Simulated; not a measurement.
# Preparing YOF (P4/nmm) as a host crystal, part 2 of 2

Aim: the runs on the perfect crystal YOF (P4/nmm) that a defect calculation needs first.

Plane-wave PAW DFT, PBEsol; relaxation of the host's cell and atoms; PAW set soft_1 (the session's first sound run).

So far. Step 3 (Dielectric tensors of the host): The principal values of the electronic dielectric tensor are 3.13, 3.61 and 3.61. The principal values of the static dielectric tensor are 9.83, 17.24 and 17.24. The relaxed cell has a = 3.811, c = 5.422 Å (conventional setting).

**4. Primitive cell on a dense mesh**

A dense mesh gives the host's converged energy, against which the supercell's sampling is tested.

This step: plane-wave PAW DFT, PBEsol; single point of the host's primitive cell on a dense mesh; PAW set soft_1.

Input file dense/input.yaml:

```yaml
crystal:
  lattice:
    - [3.8109124793, 0.0, 0.0]
    - [0.0, 3.8109124793, 0.0]
    - [0.0, 0.0, 5.4215783913]
  atoms:
    - { symbol: "Y", position: [0.5, 0.0, 0.7113391483] }
    - { symbol: "Y", position: [0.0, 0.5, 0.2886608517] }
    - { symbol: O, position: [0.0, 0.0, 0.5] }
    - { symbol: O, position: [0.5, 0.5, 0.5] }
    - { symbol: F, position: [0.5, 0.5, 0.0] }
    - { symbol: F, position: [0.0, 0.0, 0.0] }
basis:
  ecutwfc: 420
  xc_grid: 2
hamiltonian:
  xc: pbesol
  pseudopotentials: { kind: paw, paw: { folder: soft_1 }, xc_functional: pbe }
kpoints:
  mp_grid: { grid: [7, 7, 5] }
scf:
  occupations: { method: fermi_dirac, width: 0.01 }
  max_iter: 80
```

The run is started by

```console
$ dft run input.yaml --threads 8 --pin off --max-ram 15073MiB --backend cpu --events-out ev --progress --plain --runs-dir out
```

Numbers of over 12 decimals in the logs are rounded to 6 here.

Log:

```text
[...]
Crystal: 6 atoms, lattice volume = 78.738 Å³
Basis set: ecut = 420 eV, 1523 PW (Γ), exchange–correlation on 54×54×80 points (8 copies of the dense FFT grid, shifted against one another)
Bands: 30, of which v1, the nominal top of the filled ones, is band 24 counted from 1 (23 counted from 0)
Symmetry: 16 space group operations
[...]
k-points: 30 of 245
[...]
SCF iter   1: F=—  HF=-10336.427884 eV  |F-HF|=—  |Δ(HF+E_count)|=         —  Δρ=2.30e-1  dr2=5.17e1  ethr=3.10e-3  ⟨swp⟩=5.8  Hψ=3711  notcnv=0
[...]
SCF iter   9: F=-10325.644438 eV  HF=-10325.644438 eV  |F-HF|=1.90e-8  |Δ(HF+E_count)|=   1.53e-6  Δρ=4.35e-6  dr2=1.38e-8  ethr=2.08e-10  ⟨swp⟩=3.0  Hψ=2054  notcnv=0
SCF 1 converged in 9 iterations: F = -10325.644438 eV  dr2 = 1.38e-8
[...]
SCF converged after 9 iterations
Free energy (F): -10325.644438 eV
[...]
Internal energy: -10325.644438 eV  (E = F + TS)
E sigma→0 (E₀):  -10325.644438 eV
Fermi energy:    10.899808 eV
[...]
```

The job ended after 0.81 s (8 threads of Arm Neoverse V1, shared host; peak memory 0.35 GiB; 5.1 s of CPU time).

**5. Self-consistent run**

This step: plane-wave PAW DFT, PBEsol; single point of the defect-free supercell, a test of its k-points; PAW set soft_1.

System of this step: YOF (P4/nmm). Symmetry: P4/nmm, No. 129, tetragonal system. Conventional cell: a = 3.811 Å, b = 3.811 Å, c = 5.422 Å, α = 90.00°, β = 90.00°, γ = 90.00°. Y has 4 O at 2.22 Å and 4 F at 2.47 Å nearest. Nearest to O lie 4 Y at 2.22 Å. Nearest to F lie 4 Y at 2.47 Å. Farther neighbours and most contacts between anions are not listed.

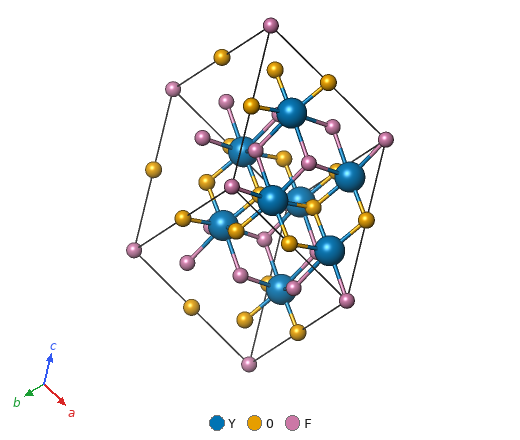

The cell of this step (yttrium blue, oxygen orange, fluorine pink). Bonds to atoms that aren't drawn are left out. Some periodic images of atoms are drawn too.

Input file pristine.sampling/input.yaml:

```yaml
crystal:
  lattice:
    - [-3.8109124793, 3.8109124793, 5.4215783913]
    - [3.8109124793, -3.8109124793, 5.4215783913]
    - [3.8109124793, 3.8109124793, -5.4215783913]
  atoms:
    - { symbol: "Y", position: [0.3556695742, 0.1056695742, 0.75] }
    - { symbol: "Y", position: [0.3556695742, 0.6056695742, 0.25] }
    - { symbol: "Y", position: [0.8556695742, 0.1056695742, 0.25] }
    - { symbol: "Y", position: [0.8556695742, 0.6056695742, 0.75] }
    - { symbol: "Y", position: [0.3943304258, 0.1443304258, 0.25] }
    - { symbol: "Y", position: [0.3943304258, 0.6443304258, 0.75] }
    - { symbol: "Y", position: [0.8943304258, 0.1443304258, 0.75] }
    - { symbol: "Y", position: [0.8943304258, 0.6443304258, 0.25] }
    - { symbol: O, position: [0.25, 0.25, 0.0] }
    - { symbol: O, position: [0.25, 0.75, 0.5] }
    - { symbol: O, position: [0.75, 0.25, 0.5] }
    - { symbol: O, position: [0.75, 0.75, 0.0] }
    - { symbol: O, position: [0.0, 0.0, 0.5] }
    - { symbol: O, position: [0.0, 0.5, 0.0] }
    - { symbol: O, position: [0.5, 0.0, 0.0] }
    - { symbol: O, position: [0.5, 0.5, 0.5] }
    - { symbol: F, position: [0.25, 0.25, 0.5] }
    - { symbol: F, position: [0.25, 0.75, 0.0] }
    - { symbol: F, position: [0.75, 0.25, 0.0] }
    - { symbol: F, position: [0.75, 0.75, 0.5] }
    - { symbol: F, position: [0.0, 0.0, 0.0] }
    - { symbol: F, position: [0.0, 0.5, 0.5] }
    - { symbol: F, position: [0.5, 0.0, 0.5] }
    - { symbol: F, position: [0.5, 0.5, 0.0] }
basis:
  ecutwfc: 420
  xc_grid: 2
hamiltonian:
  xc: pbesol
  pseudopotentials: { kind: paw, paw: { folder: soft_1 }, xc_functional: pbe }
kpoints:
  mp_grid: { grid: [1, 1, 1], shift: [0.25, 0.25, 0.25] }
scf:
  occupations: { method: fermi_dirac, width: 0.01 }
  max_iter: 80
```

Log:

```text
[...]
Crystal: 24 atoms, lattice volume = 314.952 Å³
Basis set: ecut = 420 eV, 6191 PW (Γ), exchange–correlation on 108×108×108 points (8 copies of the dense FFT grid, shifted against one another)
Bands: 120, of which v1, the nominal top of the filled ones, is band 96 counted from 1 (95 counted from 0)
Symmetry: 64 space group operations
[...]
k-points: 1
[...]
SCF iter   1: F=—  HF=-41346.260563 eV  |F-HF|=—  |Δ(HF+E_count)|=         —  Δρ=2.30e-1  dr2=2.08e2  ethr=3.10e-3  ⟨swp⟩=6.0  Hψ=414  notcnv=0  defer=3
[...]
SCF iter   9: F=-41303.188116 eV  HF=-41303.188116 eV  |F-HF|=9.64e-8  |Δ(HF+E_count)|=   5.84e-6  Δρ=6.04e-6  dr2=9.81e-8  ethr=1.64e-10  ⟨swp⟩=3.0  Hψ=259  notcnv=0
SCF 1 converged in 9 iterations: F = -41303.188116 eV  dr2 = 9.81e-8
[...]
SCF converged after 9 iterations
Free energy (F): -41303.188116 eV
[...]
Internal energy: -41303.188116 eV  (E = F + TS)
E sigma→0 (E₀):  -41303.188116 eV
Fermi energy:    11.112629 eV
[...]
```

Run time: 0.88 s. Hardware: 8 threads; peak memory 0.49 GiB; 5.1 s of CPU time.

Numbers from this step:

| Item | Value |
| --- | --- |
| energy over dense mesh | -0.02543 eV/atom |

**6. Defect free supercell relaxed from its symmetric sites**

This cell, the one that will hold the defects, is built from the relaxed host. Its coarser k-points can move the atoms a little, so it is relaxed from the symmetric sites, as the reference for the test of stability.

This step: plane-wave PAW DFT, PBEsol; relaxation of the defect-free supercell from its symmetric sites; PAW set soft_1.

pristine.symmetric/input.yaml, as its differences from pristine.sampling/input.yaml of step 5:

```diff
@@ -41 +41,12 @@
   max_iter: 80
+output:
+  forces: true
+relax:
+  f_tol: 0.01
+  max_steps: 60
+  escape_saddle: false
+checkpoint:
+  write: "../pristine.symmetric.run"
+  compress: false
+  write_wavefunctions: false
+  write_every: 100000
```

Log:

```text
[...]
Crystal: 24 atoms, lattice volume = 314.952 Å³
Basis set: ecut = 420 eV, 6191 PW (Γ), exchange–correlation on 108×108×108 points (8 copies of the dense FFT grid, shifted against one another)
Bands: 120, of which v1, the nominal top of the filled ones, is band 96 counted from 1 (95 counted from 0)
Symmetry: 64 space group operations
[...]
k-points: 1
[...]
SCF iter   1: F=—  HF=-41346.260563 eV  |F-HF|=—  |Δ(HF+E_count)|=         —  Δρ=2.30e-1  dr2=2.08e2  ethr=3.10e-3  ⟨swp⟩=6.0  Hψ=414  notcnv=0  defer=3
[...]
SCF iter   9: F=-41303.188116 eV  HF=-41303.188116 eV  |F-HF|=8.88e-8  |Δ(HF+E_count)|=   5.76e-6  Δρ=5.78e-6  dr2=8.85e-8  ethr=1.30e-9  ⟨swp⟩=4.0  Hψ=348  notcnv=0
SCF 1 converged in 9 iterations: F = -41303.188116 eV  dr2 = 8.85e-8
[...]
relax step   1: F+E_penalty+E_count = -41303.18811616 eV  Δ(F+E_penalty+E_count) = +0.000e0 eV  max|allowed force component| = 2.381e-2 eV/Å  Δτ_max = 0.0000 Å  (9 SCF iters, dr2 threshold 2.50e-6 eV, accepted)
[...]
relax step   2: F+E_penalty+E_count = -41303.18814493 eV  Δ(F+E_penalty+E_count) = -2.877e-5 eV  max|allowed force component| = 1.899e-2 eV/Å  Δτ_max = 0.0015 Å  (5 SCF iters, accepted)
SCF iter   1: F=—  HF=-41303.188465 eV  |F-HF|=—  |Δ(HF+E_count)|=         —  Δρ=9.13e-5  dr2=2.05e-5  ethr=1.08e-7  ⟨swp⟩=2.0  Hψ=198  notcnv=0  defer=16
[...]
SCF iter   4: F=-41303.188196 eV  HF=-41303.188196 eV  |F-HF|=1.64e-8  |Δ(HF+E_count)|=   2.81e-8  Δρ=3.58e-6  dr2=2.92e-8  ethr=5.21e-11  ⟨swp⟩=2.0  Hψ=404  notcnv=0
SCF 3 converged in 4 iterations: F = -41303.188196 eV  dr2 = 2.92e-8
relax step   3: F+E_penalty+E_count = -41303.18819621 eV  Δ(F+E_penalty+E_count) = -5.128e-5 eV  max|allowed force component| = 1.610e-5 eV/Å  Δτ_max = 0.0007 Å  (4 SCF iters, accepted)
SCF converged after 4 iterations
Free energy (F): -41303.188196 eV
[...]
Internal energy: -41303.188196 eV  (E = F + TS)
E sigma→0 (E₀):  -41303.188196 eV
Fermi energy:    11.109583 eV
[...]
--- Forces (eV/Å), atoms counted from 1 ---
  atom   1  Y      0.00000000    -0.00000000    -0.00001610
  atom   2  Y     -0.00000000     0.00000000    -0.00001610
  atom   3  Y     -0.00000000     0.00000000    -0.00001610
  atom   4  Y     -0.00000000    -0.00000000    -0.00001610
  atom   5  Y     -0.00000000    -0.00000000     0.00001610
  atom   6  Y     -0.00000000    -0.00000000     0.00001610
  atom   7  Y     -0.00000000     0.00000000     0.00001610
  atom   8  Y      0.00000000     0.00000000     0.00001610
  atom   9  O      0.00000000    -0.00000000     0.00000000
  atom  10  O      0.00000000     0.00000000     0.00000000
  atom  11  O      0.00000000     0.00000000    -0.00000000
  atom  12  O      0.00000000     0.00000000    -0.00000000
  atom  13  O      0.00000000     0.00000000     0.00000000
  atom  14  O     -0.00000000     0.00000000     0.00000000
  atom  15  O      0.00000000     0.00000000    -0.00000000
  atom  16  O      0.00000000    -0.00000000     0.00000000
  atom  17  F     -0.00000000     0.00000000     0.00000000
  atom  18  F      0.00000000     0.00000000     0.00000000
  atom  19  F      0.00000000    -0.00000000    -0.00000000
  atom  20  F      0.00000000    -0.00000000    -0.00000000
  atom  21  F      0.00000000     0.00000000     0.00000000
  atom  22  F     -0.00000000    -0.00000000     0.00000000
  atom  23  F      0.00000000     0.00000000     0.00000000
  atom  24  F     -0.00000000    -0.00000000     0.00000000
  max |Σ_I F_I| component: 1.94e-25 eV/Å
--- Relaxed structure (3 steps of the walk, 3 accepted, 0 SCFs on fresh bases) ---
  F+E_penalty+E_count = -41303.18819621 eV   max|allowed force component| = 1.610e-5 eV/Å
  atoms:
    - { symbol: Y, position: [0.355592, 0.105592, 0.75] }
    - { symbol: Y, position: [0.355592, 0.605592, 0.250000] }
    - { symbol: Y, position: [0.855592, 0.105592, 0.25] }
    - { symbol: Y, position: [0.855592, 0.605592, 0.75] }
    - { symbol: Y, position: [0.394408, 0.144408, 0.25] }
    - { symbol: Y, position: [0.394408, 0.644408, 0.75] }
    - { symbol: Y, position: [0.894408, 0.144408, 0.75] }
    - { symbol: Y, position: [0.894408, 0.644408, 0.250000] }
    - { symbol: O, position: [0.250000, 0.250000, 0] }
    - { symbol: O, position: [0.25, 0.750000, 0.5] }
    - { symbol: O, position: [0.750000, 0.25, 0.5] }
    - { symbol: O, position: [0.750000, 0.750000, 0] }
    - { symbol: O, position: [2.7755575615628914e-17, 2.7755575615628914e-17, 0.5] }
    - { symbol: O, position: [-2.7755575615628914e-17, 0.5, 0.0] }
    - { symbol: O, position: [0.5, -2.7755575615628914e-17, 0.0] }
    - { symbol: O, position: [0.5, 0.5, 0.5] }
    - { symbol: F, position: [0.25, 0.25, 0.5] }
    - { symbol: F, position: [0.250000, 0.750000, 0.0] }
    - { symbol: F, position: [0.750000, 0.250000, 0.0] }
    - { symbol: F, position: [0.75, 0.75, 0.5] }
    - { symbol: F, position: [0, 0, 0] }
    - { symbol: F, position: [0, 0.5, 0.5] }
    - { symbol: F, position: [0.5, 0, 0.5] }
    - { symbol: F, position: [0.500000, 0.500000, 0] }
```

It took 2 s on 8 threads; peak memory 0.47 GiB; 12 s of CPU time.

Hardly anything moved in the relaxation; the energy changed by under 0.2 meV an atom.

**7. Defect free supercell relaxed from displaced atoms**

This step: plane-wave PAW DFT, PBEsol; relaxation of the defect-free supercell from random displacements, a test of the host's stability; PAW set soft_1.

pristine.rattled/input.yaml, as its differences from pristine.symmetric/input.yaml of step 6:

```diff
@@ -45,6 +45,6 @@
   f_tol: 0.01
-  max_steps: 60
-  escape_saddle: false
+  max_steps: 120
+  random_displacement: { amplitude: 0.08, seed: 6127 }
 checkpoint:
-  write: "../pristine.symmetric.run"
+  write: "../pristine.rattled.run"
   compress: false
```

Log:

```text
[...]
Crystal: 24 atoms, lattice volume = 314.952 Å³
Basis set: ecut = 420 eV, 6191 PW (Γ), exchange–correlation on 108×108×108 points (8 copies of the dense FFT grid, shifted against one another)
Bands: 120, of which v1, the nominal top of the filled ones, is band 96 counted from 1 (95 counted from 0)
Symmetry: 1 space group operations
k-points: 1
[...]
SCF iter   1: F=—  HF=-41345.270341 eV  |F-HF|=—  |Δ(HF+E_count)|=         —  Δρ=2.29e-1  dr2=2.06e2  ethr=3.10e-3  ⟨swp⟩=6.0  Hψ=415  notcnv=0  defer=5
[...]
SCF iter   9: F=-41302.306404 eV  HF=-41302.306404 eV  |F-HF|=6.20e-8  |Δ(HF+E_count)|=   2.79e-5  Δρ=3.37e-5  dr2=2.18e-6  ethr=1.30e-9  ⟨swp⟩=3.0  Hψ=449  notcnv=0
SCF 1 converged in 9 iterations: F = -41302.306404 eV  dr2 = 2.18e-6
[...]
relax step   1: F+E_penalty+E_count = -41302.30640396 eV  Δ(F+E_penalty+E_count) = +0.000e0 eV  max|allowed force component| = 1.488e0 eV/Å  Δτ_max = 0.0000 Å  (9 SCF iters, dr2 threshold 2.50e-6 eV, accepted)
[...]
relax step   2: F+E_penalty+E_count = -41302.66334607 eV  Δ(F+E_penalty+E_count) = -3.569e-1 eV  max|allowed force component| = 1.697e0 eV/Å  Δτ_max = 0.1728 Å  (7 SCF iters, dr2 threshold 1.00e-4 eV, accepted)
relax step   3: F+E_penalty+E_count = -41303.18765253 eV  Δ(F+E_penalty+E_count) = -5.243e-1 eV  max|allowed force component| = 3.824e-2 eV/Å  Δτ_max = 0.1144 Å  (6 SCF iters, dr2 threshold 1.00e-4 eV, accepted)
relax step   4: F+E_penalty+E_count = -41303.18765502 eV  Δ(F+E_penalty+E_count) = -2.485e-6 eV  max|allowed force component| = 3.822e-2 eV/Å  Δτ_max = 0.0000 Å  (4 SCF iters, accepted)
SCF iter   1: F=—  HF=-41303.188891 eV  |F-HF|=—  |Δ(HF+E_count)|=         —  Δρ=1.05e-3  dr2=1.36e-3  ethr=1.21e-5  ⟨swp⟩=2.0  Hψ=238  notcnv=0  defer=16
[...]
SCF iter   6: F=-41303.188189 eV  HF=-41303.188189 eV  |F-HF|=3.16e-8  |Δ(HF+E_count)|=   5.57e-8  Δρ=4.60e-6  dr2=4.31e-8  ethr=5.21e-11  ⟨swp⟩=4.0  Hψ=364  notcnv=0
SCF 5 converged in 6 iterations: F = -41303.188189 eV  dr2 = 4.31e-8
relax step   5: F+E_penalty+E_count = -41303.18818927 eV  Δ(F+E_penalty+E_count) = -5.343e-4 eV  max|allowed force component| = 1.533e-3 eV/Å  Δτ_max = 0.0123 Å  (6 SCF iters, accepted)
SCF converged after 6 iterations
Free energy (F): -41303.188189 eV
[...]
Internal energy: -41303.188189 eV  (E = F + TS)
E sigma→0 (E₀):  -41303.188189 eV
Fermi energy:    11.109745 eV
[...]
--- Forces (eV/Å), atoms counted from 1 ---
  atom   1  Y      0.00018441    -0.00057686    -0.00122380
  atom   2  Y     -0.00079666     0.00060626    -0.00153328
  atom   3  Y      0.00019297    -0.00061037    -0.00136467
  atom   4  Y     -0.00016646     0.00084749    -0.00101889
  atom   5  Y      0.00020567     0.00006378     0.00039563
  atom   6  Y     -0.00012179     0.00034072     0.00091515
  atom   7  Y     -0.00043253    -0.00112534     0.00028988
  atom   8  Y     -0.00032178    -0.00006358     0.00144798
  atom   9  O      0.00057500     0.00031007     0.00064657
  atom  10  O      0.00035024    -0.00025912     0.00057326
  atom  11  O      0.00036469     0.00071540    -0.00002299
  atom  12  O      0.00035727    -0.00002359     0.00051046
  atom  13  O      0.00052950    -0.00004314     0.00008407
  atom  14  O      0.00068661    -0.00028618     0.00105930
  atom  15  O      0.00050048     0.00056420    -0.00001330
  atom  16  O     -0.00023331    -0.00006750    -0.00018666
  atom  17  F     -0.00035487     0.00074833    -0.00003252
  atom  18  F     -0.00024756    -0.00078733     0.00010361
  atom  19  F     -0.00038006    -0.00075501     0.00021254
  atom  20  F      0.00008494     0.00050267    -0.00051217
  atom  21  F      0.00077085    -0.00000928     0.00035006
  atom  22  F     -0.00112725    -0.00034052    -0.00050089
  atom  23  F     -0.00067961     0.00008529    -0.00008547
  atom  24  F      0.00017550     0.00018367    -0.00010606
  max |Σ_I F_I| component: 1.16e-4 eV/Å
--- Relaxed structure (5 steps of the walk, 5 accepted, 0 SCFs on fresh bases) ---
  F+E_penalty+E_count = -41303.18818927 eV   max|allowed force component| = 1.533e-3 eV/Å
  atoms:
    - { symbol: Y, position: [0.357288, 0.104879, 0.749775] }
    - { symbol: Y, position: [0.357258, 0.604896, 0.249765] }
    - { symbol: Y, position: [0.857284, 0.104871, 0.249769] }
    - { symbol: Y, position: [0.857259, 0.604881, 0.749767] }
    - { symbol: Y, position: [0.396093, 0.143698, 0.249767] }
    - { symbol: Y, position: [0.396073, 0.643688, 0.749763] }
    - { symbol: Y, position: [0.896103, 0.143695, 0.749781] }
    - { symbol: Y, position: [0.896075, 0.643688, 0.249782] }
    - { symbol: O, position: [0.251683, 0.249322, -0.000184] }
    - { symbol: O, position: [0.251664, 0.749233, 0.499711] }
    - { symbol: O, position: [0.751669, 0.249237, 0.499701] }
    - { symbol: O, position: [0.751675, 0.749314, -0.000178] }
    - { symbol: O, position: [0.001736, -0.000708, 0.499821] }
    - { symbol: O, position: [0.001616, 0.499255, -0.000290] }
    - { symbol: O, position: [0.501628, -0.000734, -0.000299] }
    - { symbol: O, position: [0.501726, 0.499307, 0.499821] }
    - { symbol: F, position: [0.251426, 0.249278, 0.499494] }
    - { symbol: F, position: [0.251935, 0.749351, 0.000107] }
    - { symbol: F, position: [0.751937, 0.249344, 0.000108] }
    - { symbol: F, position: [0.751442, 0.749275, 0.499496] }
    - { symbol: F, position: [0.001629, -0.000971, -0.000514] }
    - { symbol: F, position: [0.001744, 0.499587, 0.500121] }
    - { symbol: F, position: [0.501723, -0.000434, 0.500090] }
    - { symbol: F, position: [0.501629, 0.499055, -0.000498] }
```

Run time: 5 s. Hardware: 8 threads; peak memory 0.46 GiB; 32 s of CPU time.

Relaxation path:

```
step  energy less that of the first step (eV)  largest force component (eV/Å)
   1                                   0.0000                          1.4876
   2                                  -0.3569                          1.6967
   3                                  -0.8812                          0.0382
   4                                  -0.8813                          0.0382
   5                                  -0.8818                          0.0015
```

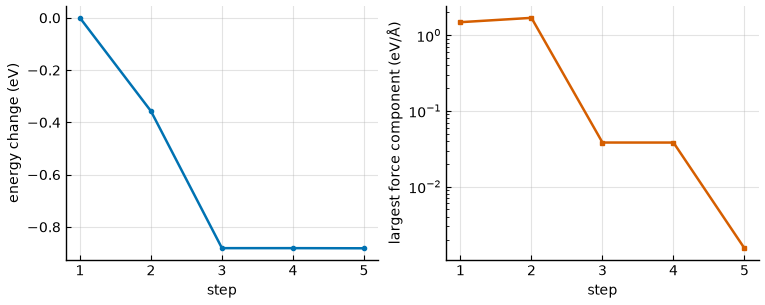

Energy and largest force along the relaxation.

The relaxation ends 37 meV an atom lower than the displaced start, with a largest force component of 0.0015 eV/Å.

**8. What came out**

```json
{
 "primitive cell vectors, lengths": "3.811, 3.811, 5.422 Å",
 "electronic dielectric constant": "(3.61, 3.61, 3.13) along x, y and z",
 "static dielectric constant": "(17.24, 17.24, 9.83) along x, y and z",
 "gap on the k-mesh of the response run (PBEsol)": "5.07 eV",
 "supercell relaxed in its symmetry less the displaced and relaxed one": "0.000 eV",
 "energy an atom at one point at (¼, ¼, ¼) less that on the dense mesh": "-0.025 eV"
}
```

Step 7: The energy fell by 0.882 eV from the randomly displaced start; the atoms end within 0.005 Å of the sites as typed, once the mean shift is taken out. The displaced cell ends within 0.01 eV of the symmetric one relaxed in its symmetry, so no lower structure shows in this supercell. The k-mesh can miss the band edges, so this gap is an upper bound at this level. All at zero temperature.

[Logs are printed without paths, hosts, clocks, repeated set-up lines and the standing remarks that a program may print on its own settings, such as how far it seeks lower states.]

[Hosts, paths, dates, database ids (printed as entryN), source tags and the programs' standing remarks are cut or masked in the printed files.]

[Runs of the host that timed out are not shown.]

[For some hosts the program warned that the k-mesh of the response run may be too coarse for force constants and the static dielectric constant; such warnings are not always shown.]
